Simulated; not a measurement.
Structure data:

```cif
data_structure
_symmetry_space_group_name_H-M 'P 1'
_symmetry_Int_Tables_number 1
_cell_length_a 5.2382
_cell_length_b 5.2382
_cell_length_c 5.2382
_cell_angle_alpha 90.000
_cell_angle_beta 90.000
_cell_angle_gamma 90.000
_cell_volume 143.73
loop_
_atom_site_label
_atom_site_type_symbol
_atom_site_fract_x
_atom_site_fract_y
_atom_site_fract_z
_atom_site_occupancy
Zr1 Zr 0.00000 0.00000 0.00000 1
S1 S 0.50000 0.00000 0.00000 1
Zr2 Zr 0.00000 0.50000 0.50000 1
S2 S 0.50000 0.50000 0.50000 1
Zr3 Zr 0.50000 0.00000 0.50000 1
S3 S 0.00000 0.00000 0.50000 1
Zr4 Zr 0.50000 0.50000 0.00000 1
S4 S 0.00000 0.50000 0.00000 1
```

Question: Describe what this structure looks like.

Answer: The structure is one of ZrS. It belongs to space group Fm-3m (No. 225) and has a face-centred cubic lattice. Type of structure: rock salt (NaCl type). Atoms per cell: 8 (4 Zr, 4 S). Each Zr atom is coordinated by six S in an octahedral arrangement at 2.62 Å. S is surrounded by six Zr in an octahedral arrangement at 2.62 Å. Not all metal-metal contacts are counted. The bonds build a three-dimensional framework.

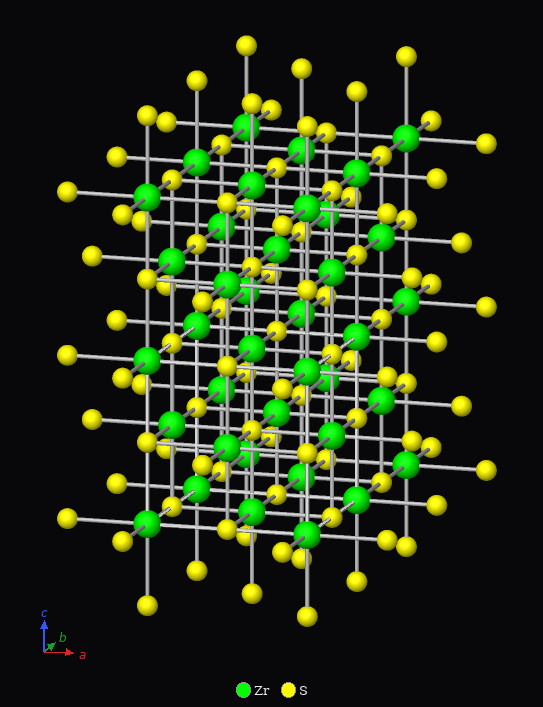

A ball-and-stick rendering, viewed slightly off an axis. A 1×2×2 array of cells is drawn; the conventional unit cell has the solid edges. Some atoms of the next cells are drawn as well.

It goes back to a structure as deposited in the Crystallography Open Database. The cell was then strained or its atoms displaced on purpose. A calculation with the program used it as input.

Cost: the PBE single point behind this (2 atoms in its input) took 2.9 s (wall time) on one thread (processor not recorded). The program was a development build.
